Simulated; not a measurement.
**Single-point calculation of Si$_{4}$C**

Si$_{4}$C (I4/mmm, 5 atoms in the cell), computed with DFT PBE, scalar-relativistic, plane waves, PAW, no spin polarisation.

The structure was made by a generator, so it may or may not be a known phase. Figures and captions count atoms from 1; the log counts them from 0 in places.

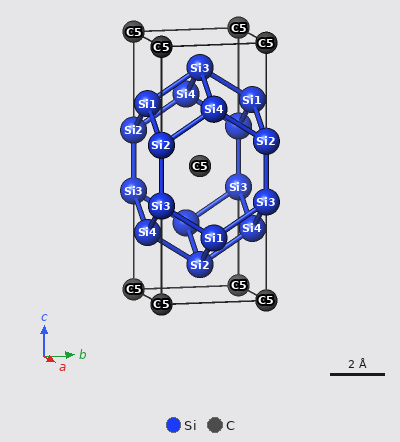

*The structure (ball-and-stick view of the cell 2 times as large as that of the calculation, set on its symmetry axes, seen slightly off an axis; atoms are numbered from 1 in the order of the input).*

### Input file
```yaml
crystal:
  lattice:
    - [-2.03415798, 2.03415798, 4.88054335]
    - [2.03415798, -2.03415798, 4.88054335]
    - [2.03415798, 2.03415798, -4.88054335]
  atoms:
    - { symbol: Si, position: [0.75, 0.25, 0.5] }
    - { symbol: Si, position: [0.6177941, 0.6177941, 0.0] }
    - { symbol: Si, position: [0.3822059, 0.3822059, 0.0] }
    - { symbol: Si, position: [0.25, 0.75, 0.5] }
    - { symbol: C, position: [0.0, 0.0, 0.0] }
basis:
  ecutwfc: 420
kpoints:
  mp_grid: { grid: [6, 6, 6] }
hamiltonian:
  xc: pbe
scf:
  occupations: { method: gaussian, width: 0.1 }
  lower_state_search: "off"
output:
  forces: true
  stress: true
  eigenvalues: true
```

Run as:
```bash
dft run input.yaml --threads 1 --pin off --max-ram 2560MiB --backend cpu --events-out ev --progress --plain --runs-dir out
```

### Log
```
Engine: dft, x86_64-unknown-linux-gnu
Pseudopotentials: kind: paw
Pseudopotential: Si, paw, valence charge 4, recommended cutoff 420 eV (normal), Si.paw
Pseudopotential: C, paw, valence charge 4, recommended cutoff 420 eV (normal), C.paw
Functional definition: PBE
  parameter kappa = 0.804
  parameter beta = 0.06672455060314922
  exchange = pbe_x(kappa = kappa, mu = beta*pi^2/3)
  correlation = pbe_c(beta = beta)
Crystal: 5 atoms, lattice volume = 80.779 Å³
Basis set: ecut = 420 eV, 1597 PW (Γ), exchange–correlation on 80×80×80 points (8 copies of the dense FFT grid, shifted against one another)
Bands: 15, of which v1, the nominal top of the filled ones, is band 10 counted from 1 (9 counted from 0)
Symmetry: 16 space group operations
Space group: I4/mmm (ITA 139), of the structure as read, at distance tolerance 4.3e-5 Å
k-points: 30 of 216
Non-local potential: Si, projectors of the file, l = 0: 2, l = 1: 2, l = 2: 2
Non-local potential: C, projectors of the file, l = 0: 2, l = 1: 2, l = 2: 1
PAW form: soft (Blöchl's): semilocal exchange-correlation on the pseudo side does not see the compensation charge
PAW one-centre angular grid: Si, 110 points (default); XC on 64 Gauss nodes
PAW one-centre angular grid: C, 110 points (default); XC on 64 Gauss nodes
Initial density: superposition of atomic densities (neutral atoms: chi_scale 0, normalization atom), corrected by the library's trained network
Initial wavefunctions: pseudopotential atomic-orbital guess
Functional: x = pbe(κ = 0.804, μ = 0.2195149727645171), c = pbe(β = 0.06672455060314922)
SCF iter   1: F=—  HF=-2786.718569 eV  |F-HF|=—  |Δ(HF+E_count)|=         —  Δρ=6.35e-3  dr2=6.73e-2  ethr=1.77e-3  ⟨swp⟩=6.3  Hψ=2882  notcnv=0
preconditioner: auto → Kerker (q_TF=auto, 2.162 Å⁻¹)  [metal: Δε(μ)=0.017 eV  Ē_g=7.361 eV  σ=0.100 eV  W_gap=0.09  n_scr=10 (ndim 8)  ℏωp=18.5 eV  f_vac=0.000  D(μ)=2.94/eV (n_scr^D=30)]
SCF iter   2: F=—  HF=-2786.713789 eV  |F-HF|=—  |Δ(HF+E_count)|=   4.78e-3  Δρ=2.84e-3  dr2=1.17e-2  ethr=3.36e-4  ⟨swp⟩=1.0  Hψ=691  notcnv=0  defer=1
SCF iter   3: F=—  HF=-2786.712651 eV  |F-HF|=—  |Δ(HF+E_count)|=   1.14e-3  Δρ=4.83e-4  dr2=3.13e-4  ethr=5.87e-5  ⟨swp⟩=1.1  Hψ=444  notcnv=0  defer=1
SCF iter   4: F=—  HF=-2786.712633 eV  |F-HF|=—  |Δ(HF+E_count)|=   1.77e-5  Δρ=1.07e-4  dr2=1.25e-5  ethr=1.57e-6  ⟨swp⟩=2.5  Hψ=737  notcnv=0  defer=1
SCF iter   5: F=—  HF=-2786.712629 eV  |F-HF|=—  |Δ(HF+E_count)|=   4.70e-6  Δρ=2.16e-5  dr2=4.54e-7  ethr=6.23e-8  ⟨swp⟩=2.2  Hψ=684  notcnv=0  defer=1
SCF iter   6: F=-2786.712629 eV  HF=-2786.712629 eV  |F-HF|=1.08e-8  |Δ(HF+E_count)|=   8.50e-8  Δρ=3.91e-6  dr2=2.32e-8  ethr=5.00e-10  ⟨swp⟩=6.1  Hψ=2181  notcnv=0
SCF 1 converged in 6 iterations: F = -2786.712629 eV  dr2 = 2.32e-8
  greatest PAW one-centre occupation: 0.746 electrons in one spin orbital (limit 2), on the C atom at site 4 (counted from 0), in its partial waves of l = 0
```

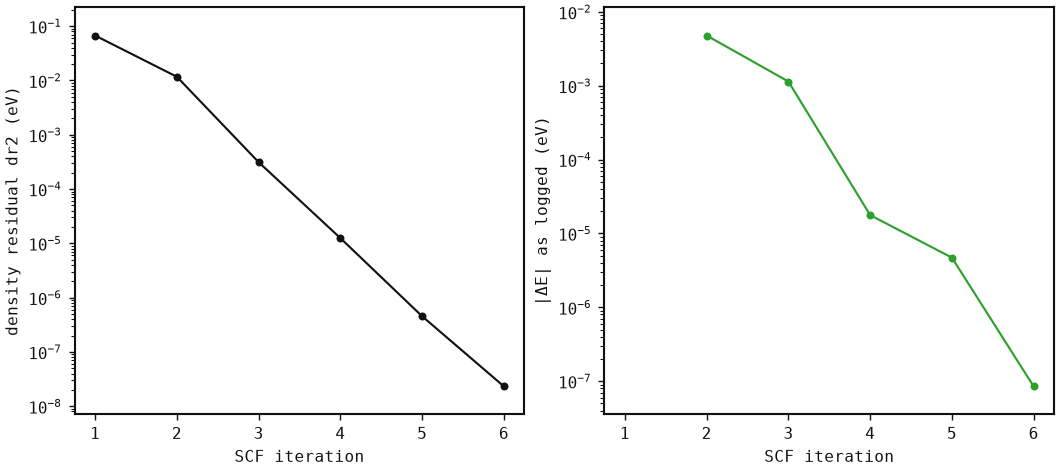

*Convergence of the self-consistent field: density residual dr2 and size of the energy change against the SCF iteration.*

The residual falls at every step.

```
SCF converged after 6 iterations
Free energy (F): -2786.712629 eV
Harris-Foulkes:  -2786.712629 eV  (|F-HF|=1.08e-8)
Internal energy: -2786.697505 eV  (E = F + TS)
E sigma→0 (E₀):  -2786.705067 eV
Entropy (-TS):   -0.015124 eV (-3.025 meV/atom)
Fermi energy:    7.448211 eV
--- Per-component energies (eV) ---
  E_band       = 40.728321
  E_kinetic    = 235.507492
  E_local      = -134.124044  (includes V_loc(G=0)·N_el)
  E_nonlocal   = 131.353988
  E_hartree    = 31.373186
  E_xc         = -265.580637
  E_vxc        = -242.087865  (∫ρ·V_xc dr)
  E_paw        = -2146.899019  (= ΣΔE_a)
  E_vpaw       = -12.667911  (= ΣTr[D̂ρ^β])
  E_aug_tail   = 0.000028  (compensation charges beyond the density's cutoff)
  E_ewald      = -638.328499
  E_smearing   = -0.015124  (= −TS)
  E_closure    = 0.000000  (closes the sum)
  Σ components = -2786.712629   (vs F -2786.712629, Δ=0.00e0)
--- Forces (eV/Å), atoms counted from 1 ---
  atom   1  Si     0.00000000     0.00000000     0.00000000
  atom   2  Si     0.00000000     0.00000000    -0.52995975
  atom   3  Si    -0.00000000     0.00000000     0.52995975
  atom   4  Si     0.00000000    -0.00000000     0.00000000
  atom   5  C      0.00000000     0.00000000     0.00000000
  max |Σ_I F_I| component: 3.99e-17 eV/Å
--- Stress (GPa, compression-positive) ---
       -0.525722       0.000000       0.000000
        0.000000      -0.525722      -0.000000
       -0.000000       0.000000      -4.262204
  P = ⅓ Tr σ = -1.7712 GPa (-17.712 kbar)
--- Band table (eV; the first three rows and the last of 30) ---
  k-point 0: bands = ["-5.9356", "-0.8591", "-0.0552", "1.8001", "2.9339", "2.9339", "3.2502", "5.2210", "5.2820", "5.2820", "7.7233", "8.5902", "8.5902", "10.8819", "12.1448"]
  k-point 1: bands = ["-5.4767", "-0.7413", "-0.2118", "0.7854", "1.1978", "2.3979", "4.1248", "5.3016", "6.2316", "6.9626", "7.0819", "8.6737", "9.4213", "10.7438", "10.8720"]
  k-point 2: bands = ["-4.1271", "-0.8703", "-0.8122", "-0.6168", "0.5133", "2.7084", "2.9468", "3.1365", "7.4378", "7.6589", "8.9222", "9.8482", "10.0505", "10.2016", "11.6062"]
  k-point 29: bands = ["-5.2324", "-3.4319", "0.3126", "2.4346", "2.4346", "3.0380", "5.2278", "7.4731", "7.6228", "7.6228", "7.6679", "7.6679", "7.9765", "8.7516", "8.8082"]
```

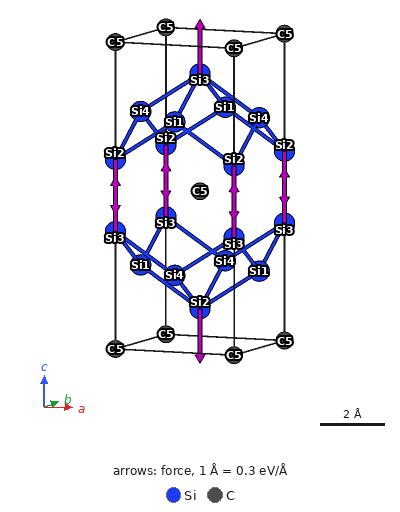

*Forces on the atoms as pink arrows (ball-and-stick view of the cell 2 times as large as that of the calculation, set on its symmetry axes, seen slightly off an axis; atoms are numbered from 1 in the order of the input).*

The largest act on Si2, Si3 (0.53 eV/Å). The geometry is not a stationary point of this energy.

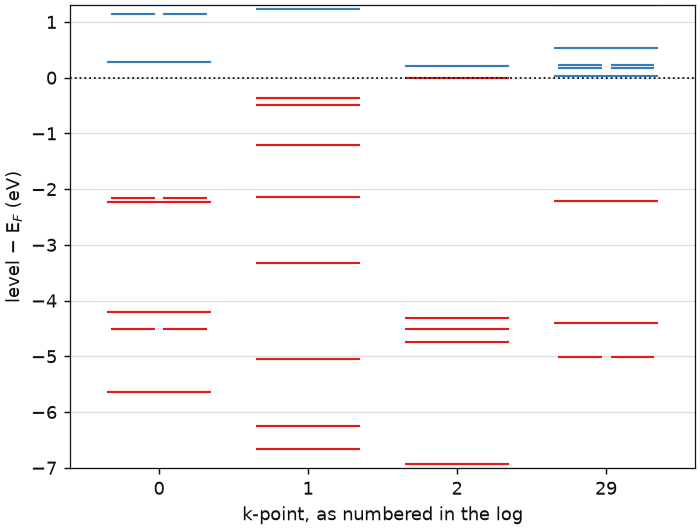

*Kohn–Sham levels near the Fermi level (dotted) at the few k-points that the log prints; levels within 0.02 eV of each other stand side by side.*

The system is metallic on the full mesh.

### Summary

```csv
quantity,value
outcome,converged
space group (tolerance 0.01 Å),I4/mmm (139)
electrons treated,20
free energy,−2786.7126 eV
Fermi energy,7.448 eV
gap on the k-point mesh,none (metallic)
pressure,−1.77 GPa
largest force (length of the vector),0.530 eV/Å
hardware,"1 thread of AMD EPYC (Zen 3), 189 GiB of memory available, shared host"
wall time,5.8 s
peak memory,0.38 GiB
```
